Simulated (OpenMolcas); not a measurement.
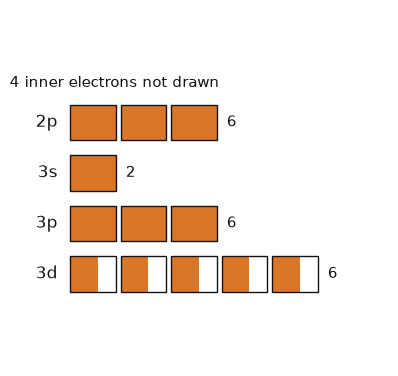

The outer shells of the leading configuration of the lowest level: a box for each of the 2l + 1 orbitals, shaded by the share of the shell that is filled, with the electron count at the right.

Multiconfigurational calculation for Ni⁴⁺ (part 1 of 2)

System: Ni⁴⁺, among 6 point charges of −2.2 e at 2.14 Å, trigonal antiprism (D3d), axial distortion 1.11, whose field is part of the energies.
Method: state-averaged CASSCF, active space 6 electrons in the shell 3d, basis ANO-RCC-VDZP, DKH2 scalar Hamiltonian, spin-orbit coupling by RASSI with atomic mean-field integrals (OpenMolcas).

## The input
```
&GATEWAY
Coord
1

Ni 0.0 0.0 0.0
Basis=ANO-RCC-VDZP
Group=XYZ
NoMove
AngMom=0.0 0.0 0.0
AMFI
XField
3 Angstrom 0
0.000000 1.867261 1.045437 -2.200000
1.617095 -0.933630 1.045437 -2.200000
1.617095 0.933630 -1.045437 -2.200000
&SEWARD
&RASSCF
FileOrb=start.orb
Symmetry=1
Spin=5
nActEl=6 0 0
Inactive=3 6
Ras2=5 0
CIRoot=5 5 1
SDav=5
CIMx=300
Iter=120 100
PrWF=0.3
OrbListing=Nothing
MaxOrb=0
>>> COPY $Project.JobIph JOB001
&RASSCF
FileOrb=start.orb
Symmetry=1
Spin=3
nActEl=6 0 0
Inactive=3 6
Ras2=5 0
CIRoot=45 45 1
SDav=45
CIMx=300
Iter=120 100
PrWF=0.3
OrbListing=Nothing
MaxOrb=0
>>> COPY $Project.JobIph JOB002
&RASSCF
FileOrb=start.orb
Symmetry=1
Spin=1
nActEl=6 0 0
Inactive=3 6
Ras2=5 0
CIRoot=50 50 1
SDav=50
CIMx=300
Iter=120 100
PrWF=0.3
OrbListing=Nothing
MaxOrb=0
>>> COPY $Project.JobIph JOB003
&RASSI
NrOfJobIphs=3 5 45 50
1 2 3 4 5
1 2 3 4 5 6 7 8 9 10 11 12 13 14 15 16 17 18 19 20 21 22 23 24 25 26 27
28 29 30 31 32 33 34 35 36 37 38 39 40 41 42 43 44 45
1 2 3 4 5 6 7 8 9 10 11 12 13 14 15 16 17 18 19 20 21 22 23 24 25 26 27
28 29 30 31 32 33 34 35 36 37 38 39 40 41 42 43 44 45 46 47 48 49 50
IphNames
JOB001
JOB002
JOB003
EJob
SpinOrbit
DIPRint=1.0
SOCoupling=1000.0
Subsets=2
Property=9
'ANGMOM' 1 'ANGMOM' 2 'ANGMOM' 3 'MLTPL  1' 1 'MLTPL  1' 2 'MLTPL  1' 3
'AMFI' 1 'AMFI' 2 'AMFI' 3
SOProperty=3
'ANGMOM' 1 'ANGMOM' 2 'ANGMOM' 3
```

The file start.orb holds starting orbitals from an earlier step. A driver script formed the levels outside the program, from RASSI's spin-orbit matrix and the active-space energies, averaged over the components of each term or state.

Launched with:
```bash
OMP_NUM_THREADS=1 MOLCAS_MEM=1689 MOLCAS_PROJECT=a pymolcas a.inp > a.log  # once for each step of the input, in one work folder
```

## The program's output (extracts)
```
--- SEWARD ---
Basis set label: NI.ANO-RCC...5S4P2D1F.

      Electronic valence basis set:
      ------------------
      Associated Effective Charge  28.000000 au
      Associated Actual Charge     28.000000 au
      Nuclear Model: Point charge

      Shell  nPrim  nBasis  Cartesian Spherical Contaminant
         s      21       5        X
         p      15       4        X
         d      10       2                 X
         f       6       1                 X
                  Relativistic Douglas-Kroll-Hess integrals:
                    - DKH order of Hamiltonian: 2
                    - DKH order of Properties : 0
                  Atomic mean-field integrals
--- RASSCF ---
Wave function specifications:
      -----------------------------

      Number of closed shell electrons          18
      Number of electrons in active shells       6
      Max number of holes in RAS1 space          0
      Max nr of electrons in RAS3 space          0
      Number of inactive orbitals                9
      Number of active orbitals                  5
      Number of secondary orbitals              20
      Spin quantum number                      2.0
      State symmetry                             1
Orbital specifications:
      -----------------------

      Symmetry species                           1   2
                                                ag  au
      Frozen orbitals                            0   0
      Inactive orbitals                          3   6
      Active orbitals                            5   0
      RAS1 orbitals                              0   0
      RAS2 orbitals                              5   0
      RAS3 orbitals                              0   0
      Secondary orbitals                         7  13
      Deleted orbitals                           0   0
      Number of basis functions                 15  19
      Number of CSFs                             5
      Number of root(s) required                 5
      Iter CI   SX   CI       RASSCF       Energy    max ROT     max BLB   max BLB  Level Ln srch  Step   QN
          iter iter root      energy       change     param      element    value   shift minimum  type update
 Nr of preliminary CI iterations:   1
      Total energies have been shifted. Add                -1000.00 au
        1   1    6    0  -527.16447029    0.00E+00  -2.07E-01*   8  15 1  8.59E-01*  0.00   0.00    SX    NO
        2   1    6    0  -528.01185796   -8.47E-01* -3.97E-02    6  12 2  4.11E-01*  0.00   0.00    SX    NO
        3   1    5    0  -528.04808175   -3.62E-02*  3.29E-02    4  10 2 -9.87E-02*  0.00   0.00    SX    NO
        4   1    5    0  -528.05544406   -7.36E-03* -1.78E-02    6  12 2  7.44E-02*  0.00   0.00    SX    NO
        5   1    5    0  -528.05769602   -2.25E-03* -6.58E-03    4  10 2 -4.13E-02*  0.00   0.63    QN   YES
        6   1    4    0  -528.05894610   -1.25E-03* -2.99E-04    6  13 1  1.15E-03*  0.00   1.04    QN   YES
        7   1    3    0  -528.05894793   -1.83E-06* -4.13E-06    6  12 2  5.70E-05   0.00   1.00    QN   YES
        8   1    3    0  -528.05894793   -1.25E-09   1.16E-06    6  12 2  7.08E-06   0.00   1.14    QN   YES
      Convergence after  8 iterations
        9   1    3    0  -528.05894793   -2.07E-11   1.16E-06    6  10 1  5.28E-07   0.00   1.14    QN   YES
      Natural orbitals and occupation numbers for root  1
      sym 1:   1.000000   1.000000   2.000000   1.000000   1.000000
      Natural orbitals and occupation numbers for root  2
      sym 1:   2.000000   1.000000   1.000000   1.000000   1.000000
      Natural orbitals and occupation numbers for root  3
      sym 1:   1.000000   1.000000   1.000000   2.000000   1.000000
::    RASSCF root number  1 Total energy:  -1528.06956153
::    RASSCF root number  2 Total energy:  -1528.06272174
::    RASSCF root number  3 Total energy:  -1528.06272173
::    RASSCF root number  4 Total energy:  -1528.04986734
::    RASSCF root number  5 Total energy:  -1528.04986732
--- RASSCF ---
Wave function specifications:
      -----------------------------

      Number of closed shell electrons          18
      Number of electrons in active shells       6
      Max number of holes in RAS1 space          0
      Max nr of electrons in RAS3 space          0
      Number of inactive orbitals                9
      Number of active orbitals                  5
      Number of secondary orbitals              20
      Spin quantum number                      1.0
      State symmetry                             1
Orbital specifications:
      -----------------------

      Symmetry species                           1   2
                                                ag  au
      Frozen orbitals                            0   0
      Inactive orbitals                          3   6
      Active orbitals                            5   0
      RAS1 orbitals                              0   0
      RAS2 orbitals                              5   0
      RAS3 orbitals                              0   0
      Secondary orbitals                         7  13
      Deleted orbitals                           0   0
      Number of basis functions                 15  19
      Number of CSFs                            45
      Number of root(s) required                45
      Iter CI   SX   CI       RASSCF       Energy    max ROT     max BLB   max BLB  Level Ln srch  Step   QN
          iter iter root      energy       change     param      element    value   shift minimum  type update
 Nr of preliminary CI iterations:   1
      Total energies have been shifted. Add                -1000.00 au
        1   1    5    0  -527.85542905    0.00E+00   9.10E-03    6  13 1 -2.34E-02*  0.00   0.00    SX    NO
        2   1    5    0  -527.85606355   -6.35E-04* -3.73E-03    6  10 2 -1.89E-02*  0.00   0.00    SX    NO
        3   1    5    0  -527.85618135   -1.18E-04* -2.44E-03    6  10 2  8.95E-03*  0.00   0.00    SX    NO
        4   1    5    0  -527.85622114   -3.98E-05* -1.43E-03    6  10 2 -5.63E-03*  0.00   0.00    SX    NO
        5   1    4    0  -527.85623533   -1.42E-05* -5.35E-04    6  10 2  3.32E-03*  0.00   0.63    QN   YES
        6   1    3    0  -527.85624315   -7.82E-06*  1.12E-06    6  13 1 -4.35E-06   0.00   1.00    QN   YES
        7   1    2    0  -527.85624315   -2.41E-11  -3.08E-08    4  12 2 -2.37E-07   0.00   1.01    QN   YES
      Convergence after  7 iterations
        8   1    2    0  -527.85624315   -6.82E-13  -3.08E-08    4  12 2 -3.24E-08   0.00   1.01    QN   YES
      Natural orbitals and occupation numbers for root  1
      sym 1:   1.301240   0.759722   1.668285   0.913989   1.356764
      Natural orbitals and occupation numbers for root  2
      sym 1:   1.331212   0.756147   1.668793   0.917495   1.326352
      Natural orbitals and occupation numbers for root  3
      sym 1:   1.401118   0.756043   1.685674   0.756045   1.401120
::    RASSCF root number  1 Total energy:  -1527.93318503
::    RASSCF root number  2 Total energy:  -1527.93318502
::    RASSCF root number  3 Total energy:  -1527.93269665
::    RASSCF root number  4 Total energy:  -1527.93126900
::    RASSCF root number  5 Total energy:  -1527.93126900
::    RASSCF root number  6 Total energy:  -1527.93009443
::    RASSCF root number  7 Total energy:  -1527.92639222
::    RASSCF root number  8 Total energy:  -1527.92639222
::    RASSCF root number  9 Total energy:  -1527.92404829
::    RASSCF root number 10 Total energy:  -1527.92404828
::    RASSCF root number 11 Total energy:  -1527.92315002
::    RASSCF root number 12 Total energy:  -1527.91484713
::    RASSCF root number 13 Total energy:  -1527.91408369
::    RASSCF root number 14 Total energy:  -1527.91408368
::    RASSCF root number 15 Total energy:  -1527.90739481
::    RASSCF root number 16 Total energy:  -1527.90739481
::    RASSCF root number 17 Total energy:  -1527.90657590
::    RASSCF root number 18 Total energy:  -1527.90503552
::    RASSCF root number 19 Total energy:  -1527.90451047
::    RASSCF root number 20 Total energy:  -1527.90451047
::    RASSCF root number 21 Total energy:  -1527.90372990
::    RASSCF root number 22 Total energy:  -1527.89676103
::    RASSCF root number 23 Total energy:  -1527.89568840
::    RASSCF root number 24 Total energy:  -1527.89568840
::    RASSCF root number 25 Total energy:  -1527.89080897
::    RASSCF root number 26 Total energy:  -1527.89080897
::    RASSCF root number 27 Total energy:  -1527.88795587
::    RASSCF root number 28 Total energy:  -1527.88795587
::    RASSCF root number 29 Total energy:  -1527.88731047
::    RASSCF root number 30 Total energy:  -1527.88700088
--- RASSCF ---
Wave function specifications:
      -----------------------------

      Number of closed shell electrons          18
      Number of electrons in active shells       6
      Max number of holes in RAS1 space          0
      Max nr of electrons in RAS3 space          0
      Number of inactive orbitals                9
      Number of active orbitals                  5
      Number of secondary orbitals              20
      Spin quantum number                      0.0
      State symmetry                             1
Orbital specifications:
      -----------------------

      Symmetry species                           1   2
                                                ag  au
      Frozen orbitals                            0   0
      Inactive orbitals                          3   6
      Active orbitals                            5   0
      RAS1 orbitals                              0   0
      RAS2 orbitals                              5   0
      RAS3 orbitals                              0   0
      Secondary orbitals                         7  13
      Deleted orbitals                           0   0
      Number of basis functions                 15  19
      Number of CSFs                            50
      Number of root(s) required                50
      Iter CI   SX   CI       RASSCF       Energy    max ROT     max BLB   max BLB  Level Ln srch  Step   QN
          iter iter root      energy       change     param      element    value   shift minimum  type update
 Nr of preliminary CI iterations:   1
      Total energies have been shifted. Add                -1000.00 au
        1   1    5    0  -527.75529801    0.00E+00  -4.18E-03    6  13 1 -1.08E-02*  0.00   0.00    SX    NO
        2   1    5    0  -527.75545666   -1.59E-04* -1.72E-03    6  10 2 -9.48E-03*  0.00   0.00    SX    NO
        3   1    5    0  -527.75548612   -2.95E-05* -1.13E-03    6  10 2  4.50E-03*  0.00   0.00    SX    NO
        4   1    4    0  -527.75549616   -1.00E-05* -6.63E-04    6  10 2 -2.84E-03*  0.00   0.00    SX    NO
        5   1    4    0  -527.75549975   -3.59E-06* -2.49E-04    5  11 2  1.68E-03*  0.00   0.63    QN   YES
        6   1    2    0  -527.75550174   -1.99E-06*  3.45E-07    6  13 1 -1.24E-06   0.00   1.00    QN   YES
        7   1    2    0  -527.75550174   -3.87E-12  -3.45E-08    6  10 2 -1.61E-07   0.00   1.02    QN   YES
      Convergence after  7 iterations
        8   1    2    0  -527.75550174    3.18E-12  -3.45E-08    5  11 2 -1.33E-08   0.00   1.02    QN   YES
      Natural orbitals and occupation numbers for root  1
      sym 1:   1.464274   0.562564   1.946326   0.562563   1.464274
      Natural orbitals and occupation numbers for root  2
      sym 1:   1.257955   0.753684   1.976723   0.753683   1.257955
      Natural orbitals and occupation numbers for root  3
      sym 1:   1.697948   0.932906   1.160165   0.523365   1.685615
::    RASSCF root number  1 Total energy:  -1527.87357561
::    RASSCF root number  2 Total energy:  -1527.87278491
::    RASSCF root number  3 Total energy:  -1527.86657789
::    RASSCF root number  4 Total energy:  -1527.86657788
::    RASSCF root number  5 Total energy:  -1527.86540755
::    RASSCF root number  6 Total energy:  -1527.86433419
::    RASSCF root number  7 Total energy:  -1527.86433418
::    RASSCF root number  8 Total energy:  -1527.85864870
::    RASSCF root number  9 Total energy:  -1527.85864870
::    RASSCF root number 10 Total energy:  -1527.85772580
::    RASSCF root number 11 Total energy:  -1527.85739123
::    RASSCF root number 12 Total energy:  -1527.85739122
::    RASSCF root number 13 Total energy:  -1527.85639647
::    RASSCF root number 14 Total energy:  -1527.85154673
::    RASSCF root number 15 Total energy:  -1527.85019333
::    RASSCF root number 16 Total energy:  -1527.85019333
::    RASSCF root number 17 Total energy:  -1527.85018105
::    RASSCF root number 18 Total energy:  -1527.84889454
::    RASSCF root number 19 Total energy:  -1527.84889454
::    RASSCF root number 20 Total energy:  -1527.84475414
::    RASSCF root number 21 Total energy:  -1527.84280022
::    RASSCF root number 22 Total energy:  -1527.84280022
::    RASSCF root number 23 Total energy:  -1527.81686220
::    RASSCF root number 24 Total energy:  -1527.80565617
::    RASSCF root number 25 Total energy:  -1527.80565616
::    RASSCF root number 26 Total energy:  -1527.79353730
::    RASSCF root number 27 Total energy:  -1527.79353729
::    RASSCF root number 28 Total energy:  -1527.79318320
::    RASSCF root number 29 Total energy:  -1527.76858259
::    RASSCF root number 30 Total energy:  -1527.76835775
```

(Continued in part 2.) Outcome of the run: converged.

Time and hardware: the OpenMolcas run behind this needed 20 s of wall time on one thread (processor not recorded).
